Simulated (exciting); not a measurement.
## Electron–core-hole interaction in the O K spectrum of ScAlCO

How far do the exchange and direct terms reshape the O K edge of ScAlCO?

Method: X-ray absorption, core-level Bethe-Salpeter equation, exchange and statically screened direct term, Tamm-Dancoff, all-electron LAPW+lo LDA, in exciting sodium.

### Step 1. Set-up

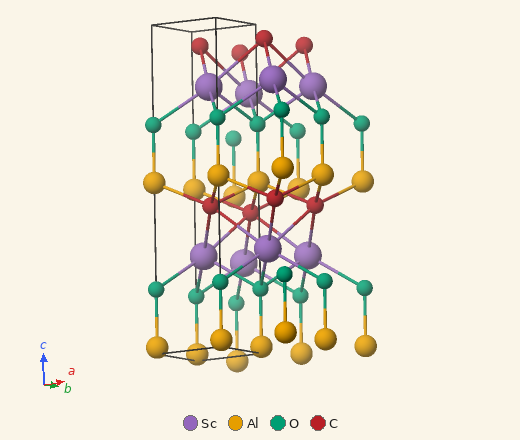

The cell as given, slightly off an axis (scandium purple, aluminium orange, oxygen teal, carbon red). 2×2×1 cells are drawn. Some periodic images of atoms are drawn too.

As a file:

```cif
data_structure
_symmetry_space_group_name_H-M 'P 1'
_symmetry_Int_Tables_number 1
_cell_length_a 3.2409
_cell_length_b 3.2409
_cell_length_c 10.1723
_cell_angle_alpha 90.000
_cell_angle_beta 90.000
_cell_angle_gamma 120.000
_cell_volume 92.53
loop_
_atom_site_label
_atom_site_type_symbol
_atom_site_fract_x
_atom_site_fract_y
_atom_site_fract_z
_atom_site_occupancy
Sc1 Sc 0.33333 0.66667 0.30386 1
Sc2 Sc 0.66667 0.33333 0.80386 1
Al3 Al 0.00000 0.00000 0.02044 1
Al4 Al 0.00000 0.00000 0.52044 1
O5 O 0.00000 0.00000 0.19676 1
O6 O 0.00000 0.00000 0.69676 1
C7 C 0.66667 0.33333 0.44225 1
C8 C 0.33333 0.66667 0.94225 1
```

Differences between curves are given as r.m.s. difference over r.m.s. height.

### Step 2. Ground state

The species files are the program's own, with muffin-tin radii set in the input.

Input file input.xml:

```
<input>
  <title>ScAlCO</title>
  <structure speciespath="." autormt="false" epslat="1.0e-5">
    <crystal>
      <basevect>6.1244281631 0.0000000000 0.0000000000</basevect>
      <basevect>-3.0622140814 5.3039103729 0.0000000000</basevect>
      <basevect>0.0000000000 0.0000000000 19.2228685184</basevect>
    </crystal>
    <species speciesfile="Sc.xml" rmt="2.004">
      <atom coord="0.3333333333 0.6666666667 0.3038643600"/>
      <atom coord="0.6666666667 0.3333333333 0.8038643600"/>
    </species>
    <species speciesfile="Al.xml" rmt="1.906">
      <atom coord="0.0000000000 0.0000000000 0.0204416400"/>
      <atom coord="0.0000000000 0.0000000000 0.5204416400"/>
    </species>
    <species speciesfile="O.xml" rmt="1.382">
      <atom coord="0.0000000000 0.0000000000 0.1967596300"/>
      <atom coord="0.0000000000 0.0000000000 0.6967596300"/>
    </species>
    <species speciesfile="C.xml" rmt="1.821">
      <atom coord="0.6666666667 0.3333333333 0.4422533800"/>
      <atom coord="0.3333333333 0.6666666667 0.9422533800"/>
    </species>
  </structure>
  <groundstate do="fromscratch" xctype="LDA_PW" ngridk="5 5 2" rgkmax="6.5" gmaxvr="14" nempty="8" swidth="0.001" maxscl="100" epsengy="1e-5"/>
</input>
```

Run with:

```bash
$ OMP_NUM_THREADS=1 mpirun -n 2 exciting
```

Output:

```text
EXCITING SODIUM started
********************************************************************************
* Ground-state run starting from atomic densities                              *
********************************************************************************
+ Starting initialization                                                      +
 Lattice vectors (cartesian) :
      6.1244281631      0.0000000000      0.0000000000
     -3.0622140814      5.3039103729      0.0000000000
      0.0000000000      0.0000000000     19.2228685184
 Reciprocal lattice vectors (cartesian) :
      1.0259219538      0.5923163162     -0.0000000000
      0.0000000000      1.1846326324      0.0000000000
      0.0000000000     -0.0000000000      0.3268599221
 Unit cell volume                           :     624.4244744407
 Brillouin zone volume                      :       0.3972461420
 Species :    1 (Sc)
     parameters loaded from                 :    Sc.xml
     name                                   :    scandium
     nuclear charge                         :     -21.00000000
     electronic charge                      :      21.00000000
     atomic mass                            :   81949.61067000
     muffin-tin radius                      :       2.00400000
     # of radial points in muffin-tin       :     350
     atomic positions (lattice) :
       1 :   0.00000000  0.00000000  0.00000000
       2 :   0.33333333  0.66666667  0.50000000
 Species :    2 (Al)
     parameters loaded from                 :    Al.xml
     name                                   :    aluminium
     nuclear charge                         :     -13.00000000
     electronic charge                      :      13.00000000
     atomic mass                            :   49184.33493000
     muffin-tin radius                      :       1.90600000
     # of radial points in muffin-tin       :     300
     atomic positions (lattice) :
       1 :   0.66666667  0.33333333  0.71657728
       2 :   0.66666667  0.33333333  0.21657728
 Species :    3 (O)
     parameters loaded from                 :    O.xml
     name                                   :    oxygen
     nuclear charge                         :      -8.00000000
     electronic charge                      :       8.00000000
     atomic mass                            :   29165.12203000
     muffin-tin radius                      :       1.38200000
     # of radial points in muffin-tin       :     250
     atomic positions (lattice) :
       1 :   0.66666667  0.33333333  0.89289527
       2 :   0.66666667  0.33333333  0.39289527
 Species :    4 (C)
     parameters loaded from                 :    C.xml
     name                                   :    carbon
     nuclear charge                         :      -6.00000000
     electronic charge                      :       6.00000000
     atomic mass                            :   21894.16673000
     muffin-tin radius                      :       1.82100000
     # of radial points in muffin-tin       :     250
     atomic positions (lattice) :
       1 :   0.33333333  0.66666667  0.13838902
       2 :   0.00000000  0.00000000  0.63838902
 Total number of atoms per unit cell        :       8
 Spin treatment                             :    spin-unpolarised
 Number of Bravais lattice symmetries       :      24
 Number of crystal symmetries               :      12
 k-point grid                               :       5    5    2
 Total number of k-points                   :      10
 k-point set is reduced with crystal symmetries
 R^MT_min * |G+k|_max (rgkmax)              :       6.50000000
 Species with R^MT_min                      :       3 (O)
 Maximum |G+k| for APW functions            :       4.70332851
 Maximum |G| for potential and density      :      14.00000000
 G-vector grid sizes                        :      30    30    90
 Total number of G-vectors                  :   28927
 Maximum angular momentum used for
     APW functions                          :       8
     computing H and O matrix elements      :       8
     potential and density                  :       8
     inner part of muffin-tin               :       2
 Total nuclear charge                       :     -96.00000000
 Total electronic charge                    :      96.00000000
 Total core charge                          :      36.00000000
 Total valence charge                       :      60.00000000
 Number of empty states                     :       8
 Total number of valence states             :      39
 Maximum Hamiltonian size                   :    1172
 Maximum number of plane-waves              :    1116
 Total number of local-orbitals             :      56
 Exchange-correlation type                  :       3
     Perdew-Wang, Phys. Rev. B 45, 13244 (1992)
 Smearing scheme                            :    Gaussian
 Smearing width                             :       0.00100000
 Using multisecant Broyden potential mixing
+ Ending initialization                                                        +
********************************************************************************
* Groundstate module started                                                   *
********************************************************************************
 Output level for this task is set to normal
+ Self-consistent loop started                                                 +
 Density and potential initialised from atomic data
+ SCF iteration number :    1                                                  +
 Total energy                               :     -2234.70959306
 _______________________________________________________________
 Fermi energy                               :         0.24632933
 Kinetic energy                             :      2246.94355365
 Coulomb energy                             :     -4344.28410867
 Exchange energy                            :      -130.00750425
 Correlation energy                         :        -7.36153380
 DOS at Fermi energy (states/Ha/cell)       :         0.00000000
 Electron charges :
     core                                   :        36.00000000
     core leakage                           :         0.00490285
     valence                                :        60.00000000
     interstitial                           :        12.10690044
     charge in muffin-tin spheres :
                  atom     1    Sc          :        18.06813217
                  atom     2    Sc          :        18.06813217
                  atom     3    Al          :        10.72001882
                  atom     4    Al          :        10.72001882
                  atom     5     O          :         6.94898998
                  atom     6     O          :         6.94898998
                  atom     7     C          :         6.20940882
                  atom     8     C          :         6.20940882
     total charge in muffin-tins            :        83.89309956
     total charge                           :        96.00000000
 Estimated fundamental gap                  :         0.14837327
        valence-band maximum at    1      0.0000  0.0000  0.0000
     conduction-band minimum at    3      0.4000  0.0000  0.0000
[... further iterations ...]
| Convergence targets achieved. Performing final SCF iteration                 +
 Total energy                               :     -2234.50115562
 _______________________________________________________________
 Fermi energy                               :         0.29949525
 Kinetic energy                             :      2245.62468457
 Coulomb energy                             :     -4343.46298129
 Exchange energy                            :      -129.33656784
 Correlation energy                         :        -7.32629106
 DOS at Fermi energy (states/Ha/cell)       :         0.00000000
 Electron charges :
     core                                   :        36.00000000
     core leakage                           :         0.00471311
     valence                                :        60.00000000
     interstitial                           :        13.60998546
     charge in muffin-tin spheres :
                  atom     1    Sc          :        18.45311086
                  atom     2    Sc          :        18.45311086
                  atom     3    Al          :        10.87666808
                  atom     4    Al          :        10.87666808
                  atom     5     O          :         6.45905006
                  atom     6     O          :         6.45905006
                  atom     7     C          :         5.40617827
                  atom     8     C          :         5.40617827
     total charge in muffin-tins            :        82.39001454
     total charge                           :        96.00000000
 Estimated fundamental gap                  :         0.04442636
        valence-band maximum at    1      0.0000  0.0000  0.0000
     conduction-band minimum at    3      0.4000  0.0000  0.0000
+ Self-consistent loop stopped                                                 +
 STATE.OUT is written
********************************************************************************
* Groundstate module stopped                                                   *
********************************************************************************
 Total time spent (seconds)                 :       367.53
| EXCITING SODIUM stopped                                                      =
```

Elapsed: 6.2 min, on 2 MPI ranks of Intel Xeon at 2.50GHz (Skylake/Cascade Lake), shared host.

The mesh shows a gap of 1.21 eV. Core levels (Dirac, from the valence top):

| atom | level | energy (eV) |
| --- | --- | --- |
| Sc | 1s1/2 | -4378.0 |
| Sc | 2s1/2 | -466.6 |
| Sc | 2p1/2 | -384.7 |
| Sc | 2p3/2 | -380.1 |
| Al | 1s1/2 | -1497.6 |
| Al | 2s1/2 | -101.0 |
| O | 1s1/2 | -502.2 |
| C | 1s1/2 | -260.8 |

### Step 3. A richer basis for the empty states

Each species file gets more local orbitals, built from u and its energy derivative at 0.15 Ha and u at 0.9 Ha.

input.xml is that of step 2.

Input file SPECIES.xml, added lines:

```
<lo l="L">  <!-- L = 0, 1, 2 -->
  <wf matchingOrder="0" trialEnergy="0.1500" searchE="false"/>
  <wf matchingOrder="1" trialEnergy="0.1500" searchE="false"/>
  <wf matchingOrder="0" trialEnergy="0.9000" searchE="false"/>
</lo>
```

Run with:

```bash
$ OMP_NUM_THREADS=1 mpirun -n 2 exciting
```

Output:

```text
EXCITING SODIUM started
********************************************************************************
* Ground-state run starting from atomic densities                              *
********************************************************************************
+ Starting initialization                                                      +
[... lattice and species ...]
 Spin treatment                             :    spin-unpolarised
 Number of Bravais lattice symmetries       :      24
[...]
valence-band maximum at    1      0.0000  0.0000  0.0000
     conduction-band minimum at    3      0.4000  0.0000  0.0000
+ Self-consistent loop stopped                                                 +
 STATE.OUT is written
********************************************************************************
* Groundstate module stopped                                                   *
********************************************************************************
 Total time spent (seconds)                 :       355.58
| EXCITING SODIUM stopped                                                      =
[key lines of the parts left out:]
Total energy                               :     -2234.50317235
Fermi energy                               :         0.29974924
```

It took 6 min on 2 MPI ranks.

Against the first ground state the total energy moves by -7 meV an atom and the gap by 0.00 eV.

[end of part 1 of 2]

[Banner, clock and machine lines of the logs are left out without a mark of their own.]

[Logs are printed without paths, hosts, clocks, repeated set-up lines and the standing remarks that a program may print on its own settings, such as how far it seeks lower states.]

[Hosts, paths, dates, database ids (printed as entryN), source tags and the programs' standing remarks are cut or masked in the printed files.]
